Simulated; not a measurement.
# Au: thermal expansion from first principles

Gold (Au, space group Fm3̄m, No. 225); a = 4.083 Å. Computed with PBEsol phonons in the quasi-harmonic approximation.

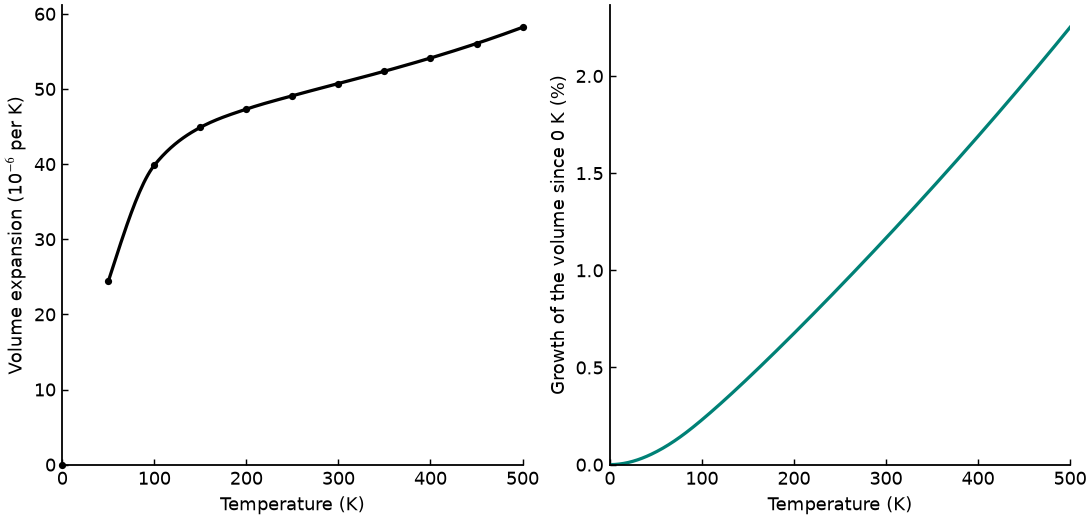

At 300 K the volume grows by 50.7 × 10⁻⁶ per kelvin, which is 16.9 × 10⁻⁶ for a length. From 0 to 500 K the volume grows by 2.25 % in all. These are quasi-harmonic values: phonons at several volumes, no other anharmonic effects.

Measured cost of this study's runs, whether or not they are used above (unnamed code, PBEsol, Au, 1 atom), all on 8 threads of Arm Neoverse V1, shared host:

| run | k-mesh | cutoff | q-mesh | wall time |
| --- | --- | --- | --- | --- |
| SCF | 8×8×8 | 420 eV | – | 1.5 s |
| cell relaxation | 18×18×18 | 420 eV | – | 2.2 s |
| cell relaxation | 20×20×20 | 420 eV | – | 2.2 s |
| DFPT phonons and thermal expansion | 20×20×20 | 487.2 eV | 4×4×4 | 21 min |
